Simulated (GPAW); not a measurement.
Consider BN.

```cif
data_structure
_symmetry_space_group_name_H-M 'P 1'
_symmetry_Int_Tables_number 1
_cell_length_a 3.6260
_cell_length_b 3.6260
_cell_length_c 3.6260
_cell_angle_alpha 90.000
_cell_angle_beta 90.000
_cell_angle_gamma 90.000
_cell_volume 47.67
loop_
_atom_site_label
_atom_site_type_symbol
_atom_site_fract_x
_atom_site_fract_y
_atom_site_fract_z
_atom_site_occupancy
N1 N 0.75000 0.75000 0.25000 1
N2 N 0.25000 0.75000 0.75000 1
N3 N 0.25000 0.25000 0.25000 1
N4 N 0.75000 0.25000 0.75000 1
B1 B 0.50000 0.50000 0.00000 1
B2 B 0.00000 0.50000 0.50000 1
B3 B 0.00000 0.00000 0.00000 1
B4 B 0.50000 0.00000 0.50000 1
```

Space group F-43m; a structure from a database of computed crystals, not necessarily the ambient phase.

The calculation used GPAW, Kohn-Sham DFT of a periodic cell, vdW-DF-cx, GPAW PAW data sets (gpaw-data 1.2.1).

### Predict the valence pseudo-density and electron localisation function between the atoms.

B–N (1.57 Å): ρ at the midpoint is about 1.4 e/Å³; the ELF peaks at about 0.95 between the atoms: a polar covalent bond.

### Does the calculation make it a metal, or give it a gap?

It is gapped, with a Kohn–Sham gap of 4.7 eV on the k-point mesh, an upper bound to the gap of this method.

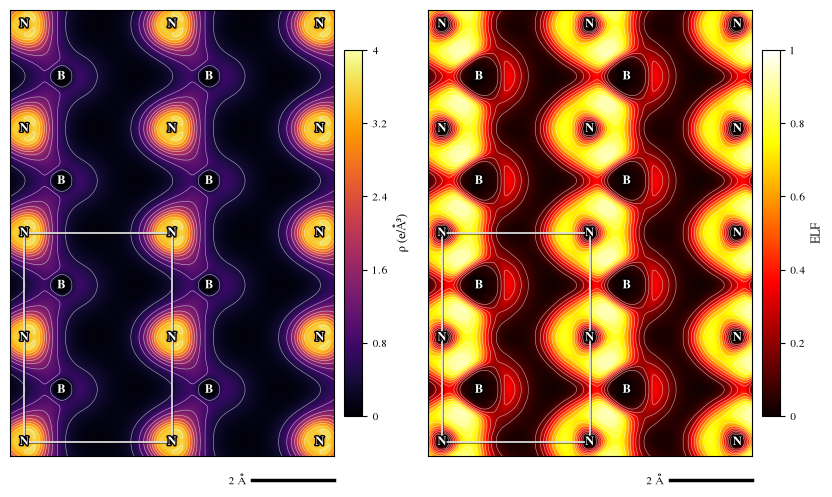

Computed valence pseudo-density and electron localisation function on the (101) plane of the conventional cell, in this order. 

Core electrons are frozen (PAW), and the valence fields are smoothed inside the atomic spheres.

Run time: the GPAW run behind this (2 atoms in its input) took 3.5 s of wall time on one thread of Intel Xeon Platinum 8581C (Emerald Rapids). The host was shared, so the time is rough.
